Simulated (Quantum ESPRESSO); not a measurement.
## AgBr (Fm-3m): interpolated phonons against the q mesh

How many wavevectors do the phonons of AgBr (Fm-3m) need?

Method: DFT LDA, scalar-relativistic, plane waves, JTH PAW pseudopotentials, in Quantum ESPRESSO 7.5.

The database entry behind the starting cell differs from later determinations by our own check (about 0.6 % short of the room-temperature cell), so it need not match the best structure at ambient conditions.

### Step 1. Set-up

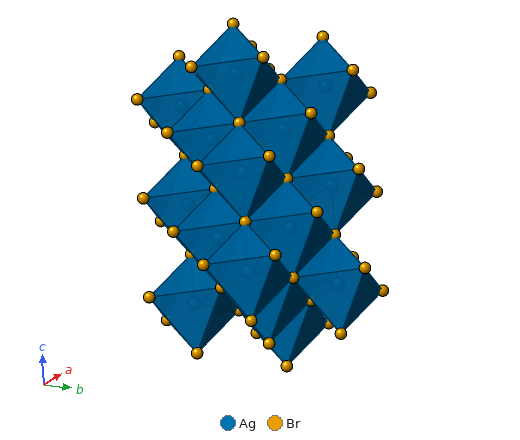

The cell as given, from a free direction (silver blue, bromine orange). 1×1×2 cells are drawn. This picture shows the conventional cell, with its axes. Some periodic images of atoms are drawn too.

As a file:

```
CELL_PARAMETERS angstrom
-2.87015 0.00000 2.87015
0.00000 2.87015 2.87015
-2.87015 2.87015 0.00000
ATOMIC_POSITIONS crystal
Ag 0.00000 0.00000 0.00000
Br 0.50000 0.50000 0.50000
```

### Step 2. A first look

Before anything dear is run, a loose run with smearing shows whether this is a metal and how far the cell is from rest.

The input, probe.in:

```
 &control
    calculation='scf',
    prefix='x',
    outdir='./tmp',
    pseudo_dir='./pseudo',
    tprnfor=.true.,
    tstress=.true.,
    verbosity='high',
 /
 &system
    ibrav=2,
    celldm(1)=10.84759487,
    nat=2,
    ntyp=2,
    ecutwfc=40.0,
    ecutrho=200.0,
    occupations='smearing',
    smearing='gaussian',
    degauss=0.01,
 /
 &electrons
    conv_thr=1.0d-07,
    mixing_beta=0.7,
    electron_maxstep=100,
 /
ATOMIC_SPECIES
 Ag    107.8682  Ag.upf
 Br     79.9040  Br.upf
ATOMIC_POSITIONS crystal
 Ag     0.000000000   0.000000000   0.000000000
 Br     0.500000000   0.500000000   0.500000000
K_POINTS automatic
 6 6 6 0 0 0
```

Run with:

```
> OMP_NUM_THREADS=1 mpirun -n 4 pw.x -nk 4 -in probe.in > probe.out
```

The program printed:

```text
[banners, grids, parts of the stress and lines that vanish by symmetry left out]
Program PWSCF v.7.5
     file Ag.upf: wavefunction(s)  0S 5P 0P 4D 0D renormalized
     file Br.upf: wavefunction(s)  4S 0S 4P 0P renormalized
[...]
kinetic-energy cutoff     =      40.0000  Ry
     charge density cutoff     =     200.0000  Ry
     scf convergence threshold =      1.0E-07
[...]
Exchange-correlation= SLA PW NOGX NOGC
                           (   1   4   0   0   0   0   0)
[...]
48 Sym. Ops., with inversion, found
[...]
(     0          1          0      )
                  (     0          0          1      )
[...]
(  0.0000000  1.0000000  0.0000000 )
                  (  0.0000000  0.0000000  1.0000000 )
[...]
(     1          0         -1      )
[...]
(  0.0000000 -1.0000000  0.0000000 )
[...]
(     0          1         -1      )
                  (     0          1          0      )
[...]
( -1.0000000  0.0000000  0.0000000 )
                  (  0.0000000  1.0000000  0.0000000 )
[...]
number of k points=    16  Gaussian smearing, width (Ry)=  0.0100
[...]
End of self-consistent calculation
[...]
the Fermi energy is     6.6707 ev
!    total energy              =    -543.24215329 Ry
[...]
convergence has been achieved in   7 iterations
[...]
atom    1 type  1   force =     0.00000000    0.00000000   -0.00000000
     atom    2 type  2   force =     0.00000000    0.00000000    0.00000000
[...]
Total force =     0.000000     Total SCF correction =     0.000000
[...]
total   stress  (Ry/bohr**3)                   (kbar)     P=      -41.62
[...]
XML data file, charge density, pseudopotentials, collected wavefunctions

   JOB DONE.
```

Run time: 2.4 s. Hardware: 4 MPI ranks of Intel Xeon 6975P-C (Granite Rapids), shared host.

Read from the output:

```yaml
volume_per_atom: 23.64 Å³
pressure: -4.162 GPa
gap_on_the_k_mesh: 0.3711 eV
```

A gap of 0.37 eV opens on this mesh, so the crystal is taken as an insulator; the start stands at -4.2 GPa.

### Step 3. Relaxing the cell and atoms

The harmonic expansion starts where the forces on the atoms vanish, and stress shifts the frequencies, so cell and atoms are relaxed with tight thresholds.

The input, relax.in:

```
 &control
    calculation='vc-relax',
    prefix='x',
    outdir='./tmp',
    pseudo_dir='./pseudo',
    tprnfor=.true.,
    tstress=.true.,
    forc_conv_thr=2.0d-05,
    etot_conv_thr=1.0d-07,
    nstep=40,
 /
 &system
    ibrav=2,
    celldm(1)=10.84759487,
    nat=2,
    ntyp=2,
    ecutwfc=40.0,
    ecutrho=200.0,
    occupations='fixed',
    nbnd=11,
 /
 &electrons
    conv_thr=1.0d-11,
    mixing_beta=0.7,
    electron_maxstep=100,
 /
 &ions
 /
 &cell
    press_conv_thr=0.1,
 /
ATOMIC_SPECIES
 Ag    107.8682  Ag.upf
 Br     79.9040  Br.upf
ATOMIC_POSITIONS crystal
 Ag     0.000000000   0.000000000   0.000000000
 Br     0.500000000   0.500000000   0.500000000
K_POINTS automatic
 10 10 10 0 0 0
```

Run with:

```
> OMP_NUM_THREADS=1 mpirun -n 4 pw.x -nk 4 -in relax.in > relax.out
```

The program printed:

```text
[banners, grids, parts of the stress and lines that vanish by symmetry left out]
[banner, memory and clock lines left out]
Program PWSCF v.7.5

[...]
kinetic-energy cutoff     =      40.0000  Ry
     charge density cutoff     =     200.0000  Ry
     scf convergence threshold =      1.0E-11
[...]
energy convergence thresh.=      1.0E-07
     force convergence thresh. =      2.0E-05
     press convergence thresh. =      1.0E-01
     Exchange-correlation= SLA PW NOGX NOGC
                           (   1   4   0   0   0   0   0)
[...]
48 Sym. Ops., with inversion, found
[...]
number of k points=    47
[...]
End of self-consistent calculation
[...]
highest occupied, lowest unoccupied level (ev):     6.4365    6.8083
!    total energy              =    -543.24228532 Ry
[...]
convergence has been achieved in  11 iterations
[...]
atom    1 type  1   force =     0.00000000    0.00000000    0.00000000
     atom    2 type  2   force =     0.00000000    0.00000000    0.00000000
     Total force =     0.000000     Total SCF correction =     0.000000
[...]
total   stress  (Ry/bohr**3)                   (kbar)     P=      -42.06
[...]
number of bfgs steps    =   0
[...]
CELL_PARAMETERS (alat= 10.84759487)
[...]
ATOMIC_POSITIONS (crystal)
Ag               0.0000000000        0.0000000000        0.0000000000
Br               0.5000000000        0.5000000000        0.5000000000
[...]
New effective cutoffs (rho, wfc):  202.85   40.57
[...]
End of self-consistent calculation
[...]
highest occupied, lowest unoccupied level (ev):     6.7736    7.1428
!    total energy              =    -543.24402314 Ry
[...]
convergence has been achieved in  12 iterations
[...]
atom    1 type  1   force =    -0.00000000   -0.00000000    0.00000000
     atom    2 type  2   force =     0.00000000    0.00000000   -0.00000000
     Total force =     0.000000     Total SCF correction =     0.000000
[...]
total   stress  (Ry/bohr**3)                   (kbar)     P=      -32.96
[...]
number of bfgs steps    =   1
[...]
CELL_PARAMETERS (alat= 10.84759487)
[...]
ATOMIC_POSITIONS (crystal)
Ag               0.0000000000       -0.0000000000       -0.0000000000
Br               0.5000000000        0.5000000000        0.5000000000
[...]
New effective cutoffs (rho, wfc):  207.30   41.46
[...]
End of self-consistent calculation
[...]
highest occupied, lowest unoccupied level (ev):     7.2992    7.6690
!    total energy              =    -543.24573718 Ry
[...]
convergence has been achieved in  15 iterations
[...]
atom    1 type  1   force =     0.00000000    0.00000000    0.00000000
     atom    2 type  2   force =    -0.00000000   -0.00000000   -0.00000000
     Total force =     0.000000     Total SCF correction =     0.000000
[...]
total   stress  (Ry/bohr**3)                   (kbar)     P=      -16.83
[...]
number of bfgs steps    =   2
[...]
CELL_PARAMETERS (alat= 10.84759487)
[...]
ATOMIC_POSITIONS (crystal)
[...]
New effective cutoffs (rho, wfc):  211.90   42.38
[...]
End of self-consistent calculation
[...]
highest occupied, lowest unoccupied level (ev):     7.8494    8.2256
!    total energy              =    -543.24622990 Ry
[...]
convergence has been achieved in  15 iterations
[...]
atom    1 type  1   force =     0.00000000    0.00000000    0.00000000
     atom    2 type  2   force =    -0.00000000    0.00000000   -0.00000000
     Total force =     0.000000     Total SCF correction =     0.000000
[...]
total   stress  (Ry/bohr**3)                   (kbar)     P=        2.71
[...]
number of bfgs steps    =   3
[...]
CELL_PARAMETERS (alat= 10.84759487)
[...]
ATOMIC_POSITIONS (crystal)
[...]
New effective cutoffs (rho, wfc):  211.27   42.25
[...]
End of self-consistent calculation
[...]
highest occupied, lowest unoccupied level (ev):     7.7731    8.1480
!    total energy              =    -543.24624120 Ry
[...]
convergence has been achieved in  12 iterations
[...]
atom    1 type  1   force =    -0.00000000    0.00000000   -0.00000000
     atom    2 type  2   force =    -0.00000000   -0.00000000    0.00000000
     Total force =     0.000000     Total SCF correction =     0.000000
[...]
total   stress  (Ry/bohr**3)                   (kbar)     P=       -0.17
[...]
number of bfgs steps    =   4
[...]
CELL_PARAMETERS (alat= 10.84759487)
[...]
ATOMIC_POSITIONS (crystal)
[...]
New effective cutoffs (rho, wfc):  211.30   42.26
[...]
End of self-consistent calculation
[...]
highest occupied, lowest unoccupied level (ev):     7.7776    8.1526
!    total energy              =    -543.24624124 Ry
[...]
convergence has been achieved in  12 iterations
[...]
atom    1 type  1   force =    -0.00000000   -0.00000000   -0.00000000
     atom    2 type  2   force =     0.00000000    0.00000000    0.00000000
     Total force =     0.000000     Total SCF correction =     0.000000
[...]
total   stress  (Ry/bohr**3)                   (kbar)     P=        0.00
[...]
bfgs converged in   6 scf cycles and   5 bfgs steps
[...]
End of BFGS Geometry Optimization
     Final enthalpy           =    -543.2462412449 Ry
     File ./tmp/x.bfgs deleted, as requested
[...]
CELL_PARAMETERS (alat= 10.84759487)
[...]
ATOMIC_POSITIONS (crystal)
Ag              -0.0000000000       -0.0000000000        0.0000000000
Br               0.5000000000        0.5000000000        0.5000000000
[...]
Final scf calculation at the relaxed structure.
[...]
kinetic-energy cutoff     =      40.0000  Ry
     charge density cutoff     =     200.0000  Ry
     scf convergence threshold =      1.0E-13
[...]
press convergence thresh. =      1.0E-01
     Exchange-correlation= SLA PW NOGX NOGC
                           (   1   4   0   0   0   0   0)
[...]
48 Sym. Ops., with inversion, found
[...]
number of k points=    47
[...]
c_bands:  1 eigenvalues not converged
[...]
End of self-consistent calculation
[...]
highest occupied, lowest unoccupied level (ev):     7.7777    8.1527
!    total energy              =    -543.24618535 Ry
[...]
convergence has been achieved in  13 iterations
[...]
atom    1 type  1   force =     0.00000000    0.00000000    0.00000000
     atom    2 type  2   force =     0.00000000    0.00000000   -0.00000000
     Total force =     0.000000     Total SCF correction =     0.000000
[...]
total   stress  (Ry/bohr**3)                   (kbar)     P=        0.33
[...]
XML data file, charge density, pseudopotentials, collected wavefunctions
```

It took 17 s on 4 MPI ranks; 69 s of CPU time.

The steps of the relaxation:

```csv
step,energy less that of the first step (eV),largest force (eV/Å),pressure (GPa),volume (Å³)
1,0.0000,0.0000,-4.21,47.29
2,-0.0236,0.0000,-3.30,46.28
3,-0.0470,0.0000,-1.68,44.80
4,-0.0537,0.0000,0.27,43.35
5,-0.0538,0.0000,-0.02,43.54
6,-0.0538,0.0000,0.00,43.53
7,-0.0531,0.0000,0.03,43.53
```

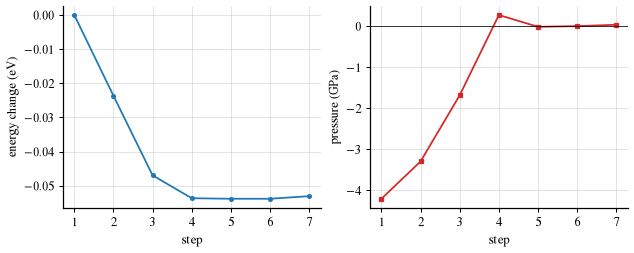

Energy and pressure along the relaxation.

```csv
"conventional cell, symmetrised",before,after,change
a (Å),5.740,5.584,-2.7 %
b (Å),5.740,5.584,-2.7 %
c (Å),5.740,5.584,-2.7 %
volume (Å³/atom),23.64,21.77,-7.9 %
```

The relaxed structure:

```
Ag Br
1.0
    -2.79204    0.00000    2.79204
     0.00000    2.79204    2.79204
    -2.79204    2.79204    0.00000
Ag Br
1 1
Direct
  0.00000 0.00000 0.00000
  0.50000 0.50000 0.50000
```

The last row of the table of steps is pw.x's closing run on a basis chosen anew for the final cell, so its energy can jump.

Read from the output:

- volume per atom: 21.77 Å³
- pressure: 0.033 GPa
- gap on the k-mesh: 0.3750 eV

The volume changes by -7.9 % from the cell with which this run began.

### Step 4. Ground state

Perturbation theory inherits every error of the wavefunctions, so the threshold is set near the limit of the arithmetic. With a gap, occupations are fixed, which also allows the response to an electric field.

The input, scf.in:

```
 &control
    calculation='scf',
    prefix='x',
    outdir='./tmp',
    pseudo_dir='./pseudo',
    tprnfor=.true.,
    tstress=.true.,
 /
 &system
    ibrav=2,
    celldm(1)=10.55238094,
    nat=2,
    ntyp=2,
    ecutwfc=40.0,
    ecutrho=200.0,
    occupations='fixed',
    nbnd=11,
 /
 &electrons
    conv_thr=1.0d-12,
    mixing_beta=0.7,
    electron_maxstep=100,
 /
ATOMIC_SPECIES
 Ag    107.8682  Ag.upf
 Br     79.9040  Br.upf
ATOMIC_POSITIONS crystal
 Ag     0.000000000   0.000000000   0.000000000
 Br     0.500000000   0.500000000   0.500000000
K_POINTS automatic
 12 12 12 0 0 0
```

Run with:

```
> OMP_NUM_THREADS=1 mpirun -n 4 pw.x -nk 4 -in scf.in > scf.out
```

The program printed:

```text
[banners, grids, parts of the stress and lines that vanish by symmetry left out]
[banner, memory and clock lines left out]
Program PWSCF v.7.5

[...]
kinetic-energy cutoff     =      40.0000  Ry
     charge density cutoff     =     200.0000  Ry
     scf convergence threshold =      1.0E-12
[...]
Exchange-correlation= SLA PW NOGX NOGC
                           (   1   4   0   0   0   0   0)
[...]
48 Sym. Ops., with inversion, found
[...]
number of k points=    72
[...]
End of self-consistent calculation
[...]
highest occupied, lowest unoccupied level (ev):     7.7776    8.1527
!    total energy              =    -543.24618731 Ry
[...]
convergence has been achieved in  10 iterations
[...]
atom    1 type  1   force =    -0.00000000   -0.00000000    0.00000000
     atom    2 type  2   force =     0.00000000   -0.00000000    0.00000000
     Total force =     0.000000     Total SCF correction =     0.000000
[...]
total   stress  (Ry/bohr**3)                   (kbar)     P=        0.32
[...]
XML data file, charge density, pseudopotentials, collected wavefunctions
```

It took 4.3 s on 4 MPI ranks; 16 s of CPU time.

Numbers from this step:

* pressure: 0.032 GPa
* gap on the k-mesh: 0.3751 eV

The cell stands at 0.032 GPa, close enough for phonons.

(Part 1 of 4 ends here.)

[Host names and launcher messages were left out of these logs when they were recorded.]

[Logs are printed without paths, hosts, clocks, repeated set-up lines and the standing remarks that a program may print on its own settings, such as how far it seeks lower states.]

[Hosts, paths, dates, database ids (printed as entryN), source tags and the programs' standing remarks are cut or masked in the printed files.]
